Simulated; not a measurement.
## Single-point calculation, with input and output: CrNi2 (part 1 of 2)

- system: CrNi2 (Immm, 3 atoms in the cell)
- method: DFT PBE, scalar-relativistic, plane waves, PAW, spin-polarised

The structure derives from a Materials Project entry. Figures and captions count atoms from 1; the log counts them from 0 in places.

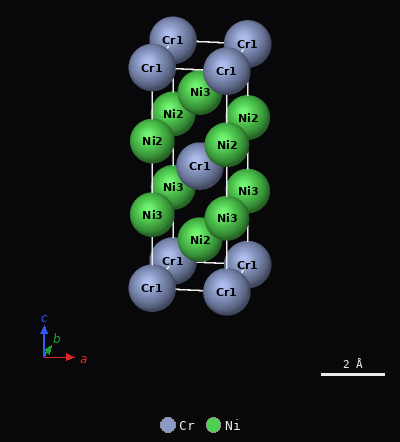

*The structure as given in the input (spheres-only view of the cell 2 times as large as that of the calculation, set on its symmetry axes, seen slightly off an axis; atoms are numbered from 1 in the order of the input). An atom can appear more than once, as a periodic image.*

## The input
```yaml
crystal:
  lattice:
    - [-1.22427981, 1.76621008, 3.67618988]
    - [1.22427981, -1.76621008, 3.67618988]
    - [1.22427981, 1.76621008, -3.67618988]
  atoms:
    - { symbol: Cr, position: [0.0, 0.0, 0.0], spin: 3.0 }
    - { symbol: Ni, position: [0.66655583, 0.66655583, 0.0] }
    - { symbol: Ni, position: [0.33344417, 0.33344417, 0.0] }
basis:
  ecutwfc: 420
kpoints:
  mp_grid: { grid: [8, 8, 8] }
hamiltonian:
  xc: pbe
scf:
  occupations: { method: gaussian, width: 0.1 }
output:
  forces: true
  stress: true
  eigenvalues: true
  populations: true
magnetization:
  spin_polarized: true
```

Launch command:
```bash
dft run input.yaml --threads 1 --pin off --max-ram 2560MiB --backend cpu --events-out ev --progress --plain --runs-dir out
```

## The program's output
```
basis.fft_grid_basis auto: the FFT boxes are laid along the combinations [[1, 0, 1], [0, 1, 1], [0, 0, 1]] of the cell's own vectors, 3.532, 2.449 and 4.258 Å long. The dense box has 24×18×30 points. Along the cell's own vectors, as sized, it would have 30×30×30, 2.08 times as many. Of the 8 symmetry operations that the crystal satisfies within crystal.symmetry.tolerance (time reversal apart; of a slab, those that keep its plane) the dense box along the cell's own vectors carries 8, and the one as laid loses 6 of those. basis.fft_grid_basis: typed keeps the cell's own vectors: state it where this run's energies or levels are differenced outside the engine with another run's, or held beside a run that keeps those vectors.
Engine: dft, x86_64-unknown-linux-gnu
Pseudopotentials: kind: paw
Pseudopotential: Cr, paw, valence charge 14, recommended cutoff 420 eV (normal), Cr.paw
Pseudopotential: Ni, paw, valence charge 18, recommended cutoff 420 eV (normal), Ni.paw
Functional definition: PBE
  parameter kappa = 0.804
  parameter beta = 0.06672455060314922
  exchange = pbe_x(kappa = kappa, mu = beta*pi^2/3)
  correlation = pbe_c(beta = beta)
Crystal: 3 atoms, lattice volume = 31.797 Å³
Basis set: ecut = 420 eV, 605 PW (Γ), FFT grids on a1+a3, a2+a3, a3, exchange–correlation on 48×36×60 points (8 copies of the dense FFT grid, shifted against one another)
Bands: 32, of which v1, the nominal top of the filled ones, is band 25 counted from 1 (24 counted from 0)
Symmetry: 8 space group operations
Space group: Immm (ITA 71), of the structure as read, at distance tolerance 3.2e-5 Å
Magnetic group: BNS 71.533 (UNI 631), of the structure as read, at distance tolerance 3.2e-5 Å
k-points: 95 of 512
Non-local potential: Cr, projectors of the file, l = 0: 3, l = 1: 2, l = 2: 3, l = 3: 1
Non-local potential: Ni, projectors of the file, l = 0: 3, l = 1: 2, l = 2: 3, l = 3: 1
PAW form: soft (Blöchl's): semilocal exchange-correlation on the pseudo side does not see the compensation charge
PAW one-centre angular grid: Cr, 590 points (default); XC on 64 Gauss nodes
PAW one-centre angular grid: Ni, 590 points (default); XC on 64 Gauss nodes
Initial density: superposition of atomic densities (chi_scale 0.1, normalization cell)
Starting moments: Σ|m| = 3 μB on 1 of 3 sites
Initial wavefunctions: pseudopotential atomic-orbital guess
Functional: x = pbe(κ = 0.804, μ = 0.2195149727645171), c = pbe(β = 0.06672455060314922)
SCF iter   1: F=—  HF=-15058.404715 eV  |F-HF|=—  |Δ(HF+E_count)|=         —  Δρ=2.12e-1 (↑2.12e-1 ↓6.29e-2)  dr2=1.05e1  dr2_m=4.71e0  M=0.206 μB ∫|m|=0.583 μB  β_m=0.30  ethr=3.10e-3  ⟨swp⟩=4.1  Hψ=19404  notcnv=0
Mixer restart at iter 1: flushing history
preconditioner: auto → Kerker (q_TF=auto, 2.942 Å⁻¹)  [metal: Δε(μ)=0.006 eV  Ē_g=7.136 eV  σ=0.100 eV  W_gap=0.04  n_scr=10 (ndim 8)  ℏωp=33.6 eV  f_vac=0.000  D(μ)=2.17/eV (n_scr^D=20)]
spin=Collinear: Kerker preconditioning applied to the charge; magnetization (m = ρ↑ − ρ↓) channel mixes plain (no charge-response kernel on spin).
SCF iter   2: F=—  HF=-15056.405141 eV  |F-HF|=—  |Δ(HF+E_count)|=    2.00e0  Δρ=1.35e-1 (↑1.35e-1 ↓4.91e-2)  dr2=4.56e0  dr2_m=2.21e0  M=0.282 μB ∫|m|=0.550 μB  β_m=0.53  ethr=3.10e-3  ⟨swp⟩=2.9  Hψ=12083  notcnv=0  defer=353
SCF iter   3: F=—  HF=-15057.378335 eV  |F-HF|=—  |Δ(HF+E_count)|=   9.73e-1  Δρ=4.47e-2 (↑3.52e-2 ↓4.47e-2)  dr2=5.65e-1  dr2_m=1.51e-1  M=0.250 μB ∫|m|=0.396 μB  β_m=0.50  ethr=3.10e-3  ⟨swp⟩=3.3  Hψ=12702  notcnv=0  defer=352
SCF iter   4: F=—  HF=-15057.170568 eV  |F-HF|=—  |Δ(HF+E_count)|=   2.08e-1  Δρ=2.62e-2 (↑2.62e-2 ↓1.92e-2)  dr2=3.85e-1  dr2_m=6.37e-2  M=0.200 μB ∫|m|=0.274 μB  β_m=0.57  ethr=1.13e-3  ⟨swp⟩=3.0  Hψ=12999  notcnv=0  defer=341
SCF iter   5: F=—  HF=-15057.208990 eV  |F-HF|=—  |Δ(HF+E_count)|=   3.84e-2  Δρ=1.10e-2 (↑6.14e-3 ↓1.10e-2)  dr2=3.77e-2  dr2_m=8.80e-3  M=0.148 μB ∫|m|=0.181 μB  β_m=0.72  ethr=7.70e-4  ⟨swp⟩=2.3  Hψ=8217  notcnv=0  defer=341
SCF iter   6: F=—  HF=-15057.239007 eV  |F-HF|=—  |Δ(HF+E_count)|=   3.00e-2  Δρ=9.33e-3 (↑6.14e-3 ↓9.33e-3)  dr2=5.64e-2  dr2_m=1.98e-3  M=0.102 μB ∫|m|=0.120 μB  β_m=0.72  ethr=7.53e-5  ⟨swp⟩=2.0  Hψ=11088  notcnv=0  defer=339
SCF iter   7: F=—  HF=-15057.237852 eV  |F-HF|=—  |Δ(HF+E_count)|=   1.16e-3  Δρ=2.27e-3 (↑1.09e-3 ↓2.27e-3)  dr2=8.55e-4  dr2_m=7.86e-4  M=0.067 μB ∫|m|=0.077 μB  β_m=0.86  ethr=7.53e-5  ⟨swp⟩=2.1  Hψ=9257  notcnv=0  defer=339
SCF iter   8: F=—  HF=-15057.237717 eV  |F-HF|=—  |Δ(HF+E_count)|=   1.35e-4  Δρ=1.30e-3 (↑1.30e-3 ↓4.53e-4)  dr2=4.84e-4  dr2_m=1.47e-4  M=0.032 μB ∫|m|=0.037 μB  β_m=0.93  ethr=1.71e-6  ⟨swp⟩=2.0  Hψ=10790  notcnv=0  defer=337
SCF iter   9: F=—  HF=-15057.237821 eV  |F-HF|=—  |Δ(HF+E_count)|=   1.04e-4  Δρ=8.11e-4 (↑8.11e-4 ↓5.42e-4)  dr2=4.43e-5  dr2_m=1.20e-4  M=0.025 μB ∫|m|=0.029 μB  β_m=0.96  ethr=9.69e-7  ⟨swp⟩=2.0  Hψ=9008  notcnv=0  defer=337
SCF iter  10: F=—  HF=-15057.237818 eV  |F-HF|=—  |Δ(HF+E_count)|=   3.03e-6  Δρ=2.97e-4 (↑2.49e-4 ↓2.97e-4)  dr2=3.35e-5  dr2_m=1.39e-5  M=0.009 μB ∫|m|=0.010 μB  β_m=0.98  ethr=8.86e-8  ⟨swp⟩=2.0  Hψ=10268  notcnv=0  defer=337
SCF iter  11: F=—  HF=-15057.237819 eV  |F-HF|=—  |Δ(HF+E_count)|=   5.38e-7  Δρ=6.94e-5 (↑6.94e-5 ↓6.22e-5)  dr2=5.54e-6  dr2_m=3.17e-8  M=0.000 μB ∫|m|=0.000 μB  β_m=0.98  ethr=6.71e-8  ⟨swp⟩=2.0  Hψ=8398  notcnv=0  defer=337
SCF iter  12: F=—  HF=-15057.237818 eV  |F-HF|=—  |Δ(HF+E_count)|=   5.73e-7  Δρ=2.37e-5 (↑1.31e-5 ↓2.37e-5)  dr2=3.37e-7  dr2_m=2.59e-8  M=-0.000 μB ∫|m|=0.000 μB  β_m=0.93  ethr=1.11e-8  ⟨swp⟩=2.0  Hψ=9037  notcnv=0  defer=337
SCF iter  13: F=—  HF=-15057.237818 eV  |F-HF|=—  |Δ(HF+E_count)|=   1.94e-8  Δρ=8.78e-6 (↑6.04e-6 ↓8.78e-6)  dr2=5.43e-8  dr2_m=2.25e-9  M=-0.000 μB ∫|m|=0.000 μB  β_m=0.97  ethr=6.74e-10  ⟨swp⟩=1.7  Hψ=7034  notcnv=0  defer=337
SCF iter  14: F=—  HF=-15057.237818 eV  |F-HF|=—  |Δ(HF+E_count)|=  5.69e-10  Δρ=7.37e-7 (↑7.37e-7 ↓4.84e-7)  dr2=2.11e-10  dr2_m=4.68e-11  M=0.000 μB ∫|m|=0.000 μB  β_m=0.98  ethr=1.09e-10  ⟨swp⟩=2.2  Hψ=8496  notcnv=0  defer=337
SCF iter  15: F=-15057.237818 eV  HF=-15057.237818 eV  |F-HF|=4.86e-9  |Δ(HF+E_count)|=  4.15e-10  Δρ=1.93e-6 (↑1.93e-6 ↓1.93e-6)  dr2=5.13e-9  dr2_m=2.19e-12  M=0.000 μB ∫|m|=0.000 μB  ethr=1.00e-12  ⟨swp⟩=6.8  Hψ=22214  notcnv=0
SCF 1 converged in 15 iterations: F = -15057.237818 eV  dr2 = 5.13e-9
  greatest PAW one-centre occupation: 1.000 electrons in one spin orbital (limit 2), on the Ni atom at site 2 (counted from 0), in its partial waves of l = 1
Starting moments: Σ|m| = 9 μB on 3 of 3 sites
```

The PBE single point behind this (3 atoms in its input) took 27 s (wall time) on one thread of Intel Xeon Platinum 8581C (Emerald Rapids), with a peak memory of 0.56 GiB. The host was shared, and the program was a development build.
